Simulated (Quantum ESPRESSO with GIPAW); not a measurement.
# ⁸⁹Y powder pattern of Y₂SiO₅ at rest

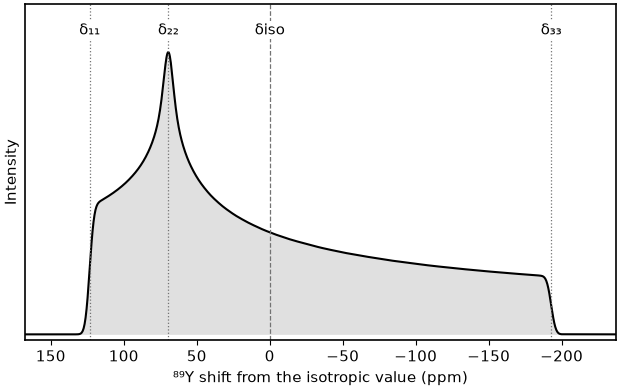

Y₂SiO₅ (space group P2₁/c, No. 14). The magnetic shielding tensors come from a GIPAW calculation (PBEsol, Quantum ESPRESSO), after atoms and cell had been relaxed. The plot shows what one of the Y sites, Y(1), would give in a powder that doesn't spin, from the shielding tensor alone; couplings to other nuclei are left out, and 5.7 ppm of broadening is added. No reference line is used, so all values count from the isotropic shift.

Y(1) has seven O at 2.21 to 2.51 Å. The pattern begins at δ₁₁ = 123.4 ppm, peaks at δ₂₂ = 69.4 ppm and ends at δ₃₃ = −192.8 ppm: the shifts with the field along each of the tensor's own axes. The span is 316.2 ppm. Fast spinning at the magic angle would gather all this into one line at zero, the mean of the three.

Wall times in the study that this comes from, which may hold more runs than are used here (PBEsol, Y2SiO5, 32 atoms, k-mesh 2×2×2, cutoff 55 Ry), all on 4 MPI ranks of Arm Neoverse V1, shared host:

| program | run | wall time |
| --- | --- | --- |
| Quantum ESPRESSO's pw.x | SCF | 4.9 min |
| Quantum ESPRESSO's gipaw.x | NMR shieldings | 39 min |

Each time is that of one step. Some steps read the files of earlier runs, which need not all be listed here.

[This study's Quantum ESPRESSO runs used a patched development version (8.0dev).]
